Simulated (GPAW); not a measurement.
**YN (P6_3/mmc): changed settings of a GW run in GPAW**

Aim: change inputs of a GW run on YN (P6_3/mmc) and see what moves.

Program: GPAW 26.7.0. Level of theory: LDA and many-body steps on it, plane waves. Results are calculated unless marked as measured.

## Step 1: Set-up

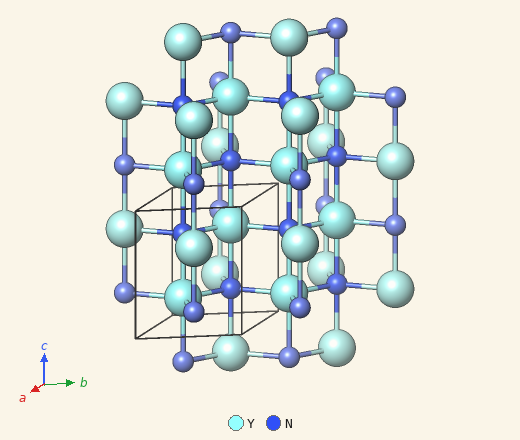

The starting structure, seen slightly off an axis (yttrium teal, nitrogen blue). 1×2×2 cells are drawn. Some periodic images of atoms are drawn too.

Structure file:

```xyz
4
Lattice="4.0399 0.0000 0.0000 -2.0199 3.4986 0.0000 0.0000 0.0000 4.9298" Properties=species:S:1:pos:R:3 pbc="T T T"
Y     0.0000    2.3324    3.6974
Y     2.0199    1.1662    1.2325
N     0.0000    2.3324    1.2325
N     2.0199    1.1662    3.6974
```

The cell and positions are those that the Materials Project relaxed with its own functionals (PBE, PBE+U or r2SCAN), kept fixed. This is not the form that YN usually takes at ambient conditions.

## Step 2: Base

This step: GPAW 26.7.0; G0W0 on LDA, plane waves, PAW.

G0W0 replaces the xc potential by the self-energy, built once from these orbitals. Only a window of levels is corrected, while the sums run over the empty bands that the input names.

run.py reads:

```python
import json
import numpy as np
from gpaw.mpi import world
from gpaw.response.g0w0 import G0W0

gw = G0W0('full.gpw',
    filename='gw',
    kpts=[0, 7],
    bands=(14, 18),
    ecut=39,
    nbands=38,
    integrate_gamma='WS',
    ppa=True)
gw.calculate()
res = {mode: {k: v for k, v in r.items() if k != 'sigma_eskwn'}
       for mode, r in gw.all_results.items()}

if world.rank == 0:
    with open('result.json', 'w') as f:
        json.dump(res, f, default=lambda x: x.tolist())
```

Launch:

```bash
> mpirun -n 4 gpaw python run.py
```

Numbers of over 12 decimals in the logs are rounded to 6 here.

The log of the run:

```text
Using integrator: PointIntegrator
FrequencyGridDescriptor(from 0.000+0.000j to 0.000+27.211j eV, 2 points)
Nonperiodic BCs:  [False False False]
Using integrator: PointIntegrator
FrequencyGridDescriptor(from 0.000+0.000j to 0.000+27.211j eV, 2 points)
Nonperiodic BCs:  [False False False]
  ___  _ _ _
 |   || | | |
 | | || | | |
 |__ ||_____|
 |___|

BZ k-points: Symmetries present (total): 12

  [... matrices ...]
36 k-points: 3 x 3 x 4 Monkhorst-Pack grid + [0.000000,0.000000,1/8]
10 k-points in the irreducible part of the Brillouin zone
       k-points in crystal coordinates                weights
   0:     0.00000000    0.00000000    0.00000000          1/36
   1:     0.00000000    0.00000000    0.25000000          2/36
   2:     0.00000000    0.00000000    0.50000000          1/36
   3:     0.33333333    0.00000000   -0.25000000          6/36
   4:     0.33333333    0.00000000    0.00000000          6/36
   5:     0.33333333    0.00000000    0.25000000          6/36
   6:     0.33333333    0.00000000    0.50000000          6/36
   7:     0.33333333    0.33333333    0.00000000          2/36
   8:     0.33333333    0.33333333    0.25000000          4/36
   9:     0.33333333    0.33333333    0.50000000          2/36

Distributing spins, k-points and bands (1 x 2 x 4) over 4 processes
Number of blocks: 1

Quasi particle states:
k-points (IBZ indices): [0, 7]
Band range: (14, 18)
  [... matrices ...]
Computational parameters:
Plane wave cut-off: 39 eV
Number of bands: 38
Coulomb cutoff: None
Broadening: 0.1 eV

fxc modes: GW
Kernel: RPA
Using Godby-Needs plasmon-pole approximation:
  Fitting energy: i*E0, E0 = 1.000 Hartree
Summing all q:

Calculating screened Coulomb potential
No Coulomb truncation
FrequencyGridDescriptor(from 0.000+0.000j to 0.000+27.211j eV, 2 points)
Removing empty qpoint cache files...

Calculating chi0 body with:
    Ground state adapter containing:
    Number of spins: 1
    Number of kpoints: 36
    Number of irreducible kpoints: 10
    Number of completely occupied states: 16
    Number of partially occupied states: 16
    Occupied states memory: 3.9375 M / cpu

    Linear response parametrization:
    q_c: [0.0, 0.0, 0.0]
    Number of frequency points: 2
    Planewave cutoff: 39.0
    Number of bands: 38
    Number of planewaves: 41
    Broadening (eta): 1e-06
    comm.size: 4
    kncomm.size: 4
    blockcomm.size: 1

    Memory estimate of potentially large arrays:
        chi0_wGG: 0.051300 M / cpu
Integrating chi0 body.

Symmetries of q_c:
    Direct symmetries (Uq -> q): 12
    Indirect symmetries (TUq -> q): 0
In total 12 allowed symmetries.

  [... matrices ...]
10 groups of equivalent kpoints. 72.222222% reduction.

Integral kind: response function
Integrating chi0 head and wings.

Symmetries of q_c:
    Direct symmetries (Uq -> q): 12
    Indirect symmetries (TUq -> q): 0
In total 12 allowed symmetries.

  [... matrices ...]
10 groups of equivalent kpoints. 72.222222% reduction.

Integral kind: response function wings

Calculating chi0 body with:
    Ground state adapter containing:
    Number of spins: 1
    Number of kpoints: 36
    Number of irreducible kpoints: 10
    Number of completely occupied states: 16
    Number of partially occupied states: 16
    Occupied states memory: 3.9375 M / cpu

[... the further q-points ...]

Results:
f:      Occupation numbers
eps:     KS-eigenvalues [eV]
vxc:     KS vxc [eV]
exx:     Exact exchange [eV]
sigma:   Self-energies [eV]
dsigma:  Self-energy derivatives
Z:       Renormalization factors
qp:      QP-energies [eV]

k-point 0 (0): (0.000, 0.000, 0.000)                GW
band       f     eps     vxc     exx   sigma  dsigma       Z      qp
                                                                   GW
  14   1.000   4.979 -16.834 -20.490   4.152  -0.285   0.778   5.365
  15   1.000   6.278 -17.509 -20.281   3.793  -0.282   0.780   7.075
  16   0.000   8.079 -10.224  -5.973  -3.251  -0.212   0.825   8.904
  17   0.000   9.216 -14.147  -8.157  -3.577  -0.217   0.822  11.200

k-point 1 (7): (0.333, 0.333, 0.000)                GW
band       f     eps     vxc     exx   sigma  dsigma       Z      qp
                                                                   GW
  14   1.000   5.081 -16.540 -19.711   3.865  -0.283   0.779   5.622
  15   1.000   6.014 -17.409 -20.146   3.613  -0.284   0.779   6.696
  16   0.000   6.928 -11.911  -7.222  -2.966  -0.210   0.827   8.352
  17   0.000   7.815 -13.418  -8.800  -2.720  -0.226   0.816   9.364
```

Elapsed: 9.6 s, on 4 MPI ranks of Arm Neoverse V2, shared host; peak memory 1.1 GiB; 38 s of CPU time.

This step gave:

```yaml
g0w0_gap_on_the_points_computed: 1.277 eV
least_direct_g0w0_gap_on_the_computed_points: 1.657 eV
z_at_the_valence_top: 0.7803
z_at_the_conduction_bottom: 0.8267
starting_gap_on_the_mesh: 0.6500 eV
k_of_the_valence_top: 0, 0, 0
k_of_the_conduction_bottom: 0.3333, 0.3333, 0
```

The gap on the mesh goes from 0.65 eV to 1.28 eV, a correction of +0.63 eV.

## Step 3: Fit frequency of the plasmon pole

Changes to run.py since step 2:

```diff
@@ -9,6 +9,7 @@
     bands=(14, 18),
-    ecut=39,
-    nbands=38,
+    ecut=52,
+    nbands=59,
     integrate_gamma='WS',
-    ppa=True)
+    ppa=True,
+    E0=15.0)
 gw.calculate()
```

Launch:

```bash
> mpirun -n 4 gpaw python run.py
```

The log of the run:

```text
Using integrator: PointIntegrator
FrequencyGridDescriptor(from 0.000+0.000j to 0.000+15.000j eV, 2 points)
Nonperiodic BCs:  [False False False]
Using integrator: PointIntegrator
FrequencyGridDescriptor(from 0.000+0.000j to 0.000+15.000j eV, 2 points)
Nonperiodic BCs:  [False False False]
  ___  _ _ _
 |   || | | |
 | | || | | |
 |__ ||_____|
 |___|

BZ k-points: Symmetries present (total): 12

  [... matrices ...]
36 k-points: 3 x 3 x 4 Monkhorst-Pack grid + [0.000000,0.000000,1/8]
10 k-points in the irreducible part of the Brillouin zone
       k-points in crystal coordinates                weights
   0:     0.00000000    0.00000000    0.00000000          1/36
   1:     0.00000000    0.00000000    0.25000000          2/36
   2:     0.00000000    0.00000000    0.50000000          1/36
[...]
8:     0.33333333    0.33333333    0.25000000          4/36
   9:     0.33333333    0.33333333    0.50000000          2/36

Distributing spins, k-points and bands (1 x 2 x 4) over 4 processes
Number of blocks: 1

Quasi particle states:
k-points (IBZ indices): [0, 7]
Band range: (14, 18)
  [... matrices ...]
Computational parameters:
Plane wave cut-off: 52 eV
Number of bands: 59
Coulomb cutoff: None
Broadening: 0.1 eV

fxc modes: GW
Kernel: RPA
Using Godby-Needs plasmon-pole approximation:
  Fitting energy: i*E0, E0 = 0.551 Hartree
Summing all q:

Calculating screened Coulomb potential
No Coulomb truncation
FrequencyGridDescriptor(from 0.000+0.000j to 0.000+15.000j eV, 2 points)
Removing empty qpoint cache files...

Calculating chi0 body with:
    Ground state adapter containing:
    Number of spins: 1
    Number of kpoints: 36
    Number of irreducible kpoints: 10
    Number of completely occupied states: 16
    Number of partially occupied states: 16
[...]
q_c: [0.0, 0.0, 0.0]
    Number of frequency points: 2
    Planewave cutoff: 52.0
    Number of bands: 59
    Number of planewaves: 59
    Broadening (eta): 1e-06
    comm.size: 4
    kncomm.size: 4
    blockcomm.size: 1

    Memory estimate of potentially large arrays:
        chi0_wGG: 0.106232 M / cpu
Integrating chi0 body.

Symmetries of q_c:
    Direct symmetries (Uq -> q): 12
    Indirect symmetries (TUq -> q): 0
In total 12 allowed symmetries.

  [... matrices ...]
10 groups of equivalent kpoints. 72.222222% reduction.

Integral kind: response function
Integrating chi0 head and wings.

Symmetries of q_c:
    Direct symmetries (Uq -> q): 12
    Indirect symmetries (TUq -> q): 0
In total 12 allowed symmetries.

  [... matrices ...]
10 groups of equivalent kpoints. 72.222222% reduction.

Integral kind: response function wings

Calculating chi0 body with:
    Ground state adapter containing:
    Number of spins: 1
    Number of kpoints: 36
    Number of irreducible kpoints: 10
    Number of completely occupied states: 16
    Number of partially occupied states: 16
    Occupied states memory: 3.9375 M / cpu

[... the further q-points ...]

Results:
f:      Occupation numbers
eps:     KS-eigenvalues [eV]
vxc:     KS vxc [eV]
exx:     Exact exchange [eV]
sigma:   Self-energies [eV]
dsigma:  Self-energy derivatives
Z:       Renormalization factors
qp:      QP-energies [eV]

k-point 0 (0): (0.000, 0.000, 0.000)                GW
band       f     eps     vxc     exx   sigma  dsigma       Z      qp
                                                                   GW
  14   1.000   4.979 -16.834 -20.490   3.882  -0.319   0.758   5.151
  15   1.000   6.278 -17.509 -20.281   3.440  -0.312   0.762   6.787
  16   0.000   8.079 -10.224  -5.973  -3.481  -0.241   0.806   8.699
[...]
k-point 1 (7): (0.333, 0.333, 0.000)                GW
band       f     eps     vxc     exx   sigma  dsigma       Z      qp
                                                                   GW
[...]
16   0.000   6.928 -11.911  -7.222  -3.273  -0.240   0.806   8.070
  17   0.000   7.815 -13.418  -8.800  -3.019  -0.255   0.797   9.088
```

It took 14 s on 4 MPI ranks; peak memory 1.1 GiB.

Numbers from this step:

* G0W0 gap on the points computed: 1.282 eV
* least direct G0W0 gap on the computed points: 1.598 eV
* Z at the valence top: 0.7624
* Z at the conduction bottom: 0.8062
* starting gap on the mesh: 0.6500 eV
* k of the valence top: 0, 0, 0
* k of the conduction bottom: 0.3333, 0.3333, 0

Against G0W0 in GPAW (3×3×4 mesh, 38 bands, screening to 39 eV, Godby-Needs plasmon pole), the gap moves by +0.005 eV.

## Step 4: Correction for sheets without truncation

Changes to run.py since step 3:

```diff
@@ -11,5 +11,5 @@
     nbands=59,
-    integrate_gamma='WS',
+    integrate_gamma='sphere',
     ppa=True,
-    E0=15.0)
+    q0_correction=True)
 gw.calculate()
```

Launch:

```bash
> mpirun -n 4 gpaw python run.py
```

The log of the run:

```text
Using integrator: PointIntegrator
FrequencyGridDescriptor(from 0.000+0.000j to 0.000+27.211j eV, 2 points)
Nonperiodic BCs:  [False False False]
Using integrator: PointIntegrator
FrequencyGridDescriptor(from 0.000+0.000j to 0.000+27.211j eV, 2 points)
Nonperiodic BCs:  [False False False]

--- the script ended with ---
AssertionError
```

Wall time 12 s (4 MPI ranks); peak memory 0.59 GiB.

The run stopped with an error after 12 s.

The fault put into this input: correction for sheets without truncation.

## Step 5: Side by side

Times are wall times on 4 MPI ranks of Arm Neoverse V2, shared host, good to a factor of about two.

```csv
run,mesh,bands,screening cutoff (eV),DFT gap (eV),gap on the mesh (eV),direct (eV),time
base,3×3×4,38,39,0.650,1.277,1.657,9.6 s
fit frequency of the plasmon pole,3×3×4,59,52,0.650,1.282,1.598,14 s
```

## Step 6: Outcome

```yaml
base: 1.277 eV
fit_frequency_of_the_plasmon_pole: 1.282 eV
known_limits: not at the basis limit; no spin-orbit coupling; coarse k mesh
```

Fit frequency of the plasmon pole: +0.005 eV against base (keys changed: ecut_chi, nbands and E0; the shift is their joint effect). Bands and cutoff are finite, so the gap is not at the basis limit. The miss can reach some tenths of an eV and take either sign; the mesh is an error of its own. These stock PAW sets were not made for GW. In the G0W0 runs levels were corrected at 2 k points alone, so a gap called «on the mesh» is the least over those, and an edge elsewhere would be missed. The 3×3×4 mesh is coarse for this cell, which bears on the long-range parts of exchange and screening. The many-body steps are scalar-relativistic: spin-orbit coupling is not in them.

[Paths, hosts, dates, memory and timing lines, banners, echoed tables and standing remarks are left out of the program output.]

[Logs are printed without paths, hosts, clocks, repeated set-up lines and the standing remarks that a program may print on its own settings, such as how far it seeks lower states.]

[Runs of the session that timed out or met a known fault of the program may be left out.]

[Hosts, paths, dates, database ids (printed as entryN), source tags and the programs' standing remarks are cut or masked in the printed files.]
